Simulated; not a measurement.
## CH4BFO: single-point calculation

The run: single-point calculation of CH4BFO. Method and program: RKS PBE0-D4/def2-TZVPP.

The geometry is the reactant side of a reaction. The reaction was set up to form F2–H5 and B1–C4 and to break B1–F2 and C4–H5 (atoms counted from 1 in the order of the input); sticks are drawn by distance alone. The geometry comes from this level: PBE0-D4/def2-TZVP.

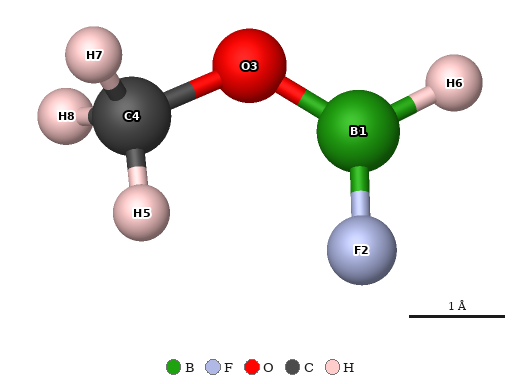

**Figure 1.** The structure as given in the input (ball-and-stick view, seen at a tilt; atoms are numbered from 1 in the order of the input). Bond lengths as drawn: B–F 1.33 Å, B–H 1.19 Å, B–O 1.34 Å, C–H 1.09 Å and C–O 1.42 Å.

### Input
```yaml
crystal:
  periodic: [false, false, false]
  atoms:
    - {symbol: B, position_ang: [-0.562920, -1.227629, -0.037912]}
    - {symbol: F, position_ang: [-0.091295, -1.383523, -1.275205]}
    - {symbol: O, position_ang: [-0.338122, -0.104689, 0.654802]}
    - {symbol: C, position_ang: [0.404911, 0.987432, 0.138847]}
    - {symbol: H, position_ang: [0.741169, 0.805659, -0.883093]}
    - {symbol: H, position_ang: [-1.197295, -2.107178, 0.459116]}
    - {symbol: H, position_ang: [-0.226874, 1.876555, 0.161334]}
    - {symbol: H, position_ang: [1.270425, 1.153473, 0.782110]}
basis:
  gaussian: {orbitals: def2-TZVPP}
hamiltonian: {xc: pbe0, dispersion: d4}
output: {orbitals: {seedname: orbitals}}
```

Launched with:
```bash
dft run in.yaml --threads 2 --pin off --events-out ev --progress --plain --max-ram 4352MiB
```

### Output
```
Functional definition: PBE0
  name "PBE0"
  cite "Adamo & Barone, J. Chem. Phys. 110, 6158 (1999) doi:10.1063/1.478522"
  cite "Perdew, Burke & Ernzerhof, Phys. Rev. Lett. 77, 3865 (1996) doi:10.1103/PhysRevLett.77.3865"
  parent pbe
  parameter a = 0.25
  parameter kappa = 0.804
  parameter beta = 0.06672455060314922
  exchange = (1 - a)*pbe_x(kappa = kappa, mu = beta*pi^2/3) + a*exact_x
  correlation = pbe_c(beta = beta)
892 factors; their error is unknown
mean field evaluation 1: about -6536.1458 eV, gradient 5.0e1 eV
mean field evaluation 2: about -6532.5188 eV, gradient 6.8e1 eV
mean field evaluation 4: about -6540.5990 eV, gradient 3.2e0 eV
mean field evaluation 8: about -6540.6269 eV, gradient 4.0e-1 eV
mean field -6540.62710615 eV, -240.3636127546 hartree, gradient 3.5e-5 eV, S^2 0.000000; 0 other end points of the search recorded, 0 dependent functions left out
reference -6540.62713535 eV, -240.3636138279 hartree; 16, 16 occupied and 164, 164 virtual orbitals, 892 factors
Total energy: -6540.70746232 eV, -240.3665657896 hartree
```

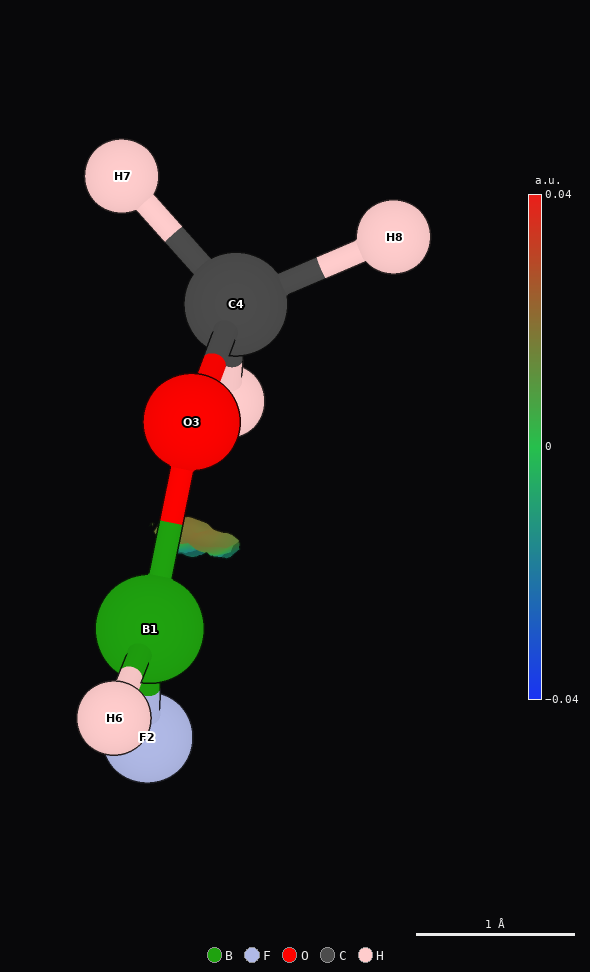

**Figure 2.** Non-covalent interaction (NCI) plot: the surface where the reduced density gradient is 0.5, for densities under 0.05 a.u., coloured by sign(λ₂)ρ; seen at an oblique angle.

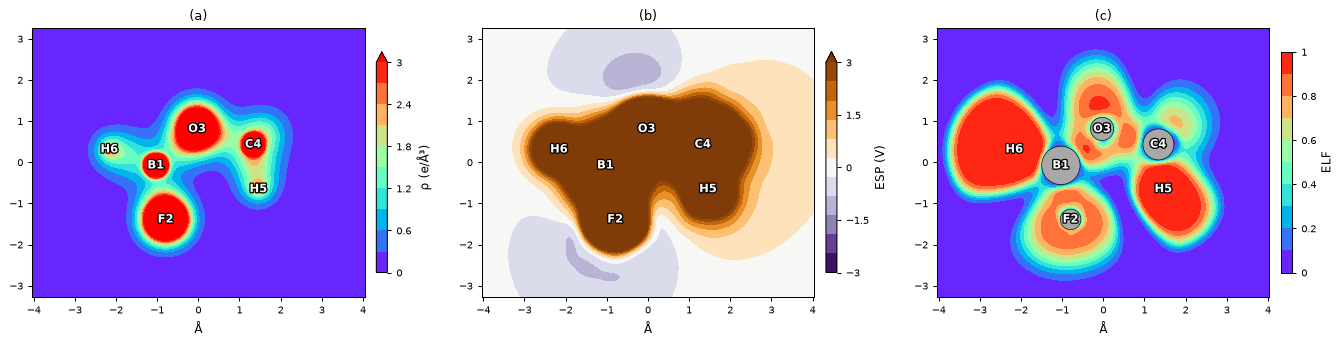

**Figure 3.** (a) electron density; (b) molecular electrostatic potential; (c) electron localisation function on the plane of atoms B1, O3 and C4. Grey discs, where drawn, cover atomic cores. The plane passes through B, F, O, C and H nuclei. B–F (1.33 Å): ρ is about 2.2 e/Å³ halfway; the ELF peaks at about 0.90 between the atoms (a polar covalent bond). B–H (1.19 Å): ρ is about 1.3 e/Å³ halfway; the ELF climbs to about 1 towards the hydrogen; a covalent bond by its length.

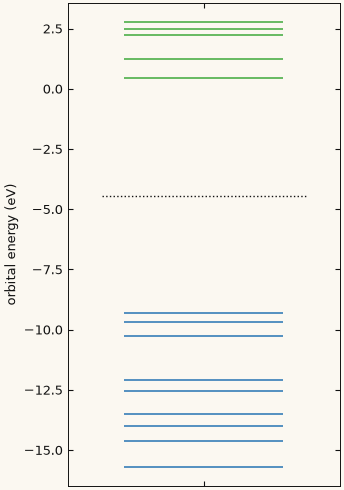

**Figure 4.** Orbital energies near the frontier; the dotted line parts filled from empty levels, and levels within 0.02 eV of each other stand side by side. Highest filled −9.32 eV, lowest empty 0.46 eV, 9.78 eV apart.

### Key numbers

| quantity | value |
| --- | --- |
| outcome | converged |
| total energy | −6540.7075 eV |
| mean-field energy | −6540.6271 eV |
| dispersion energy | −0.0803 eV |
| SCF solution under orbital rotations | stable |
| HOMO | −9.32 eV |
| LUMO | 0.46 eV |
| hardware | 2 CPU threads, shared host |
| wall time | 2 s (CPU time 3.8 s) |
| peak memory | 0.34 GiB |
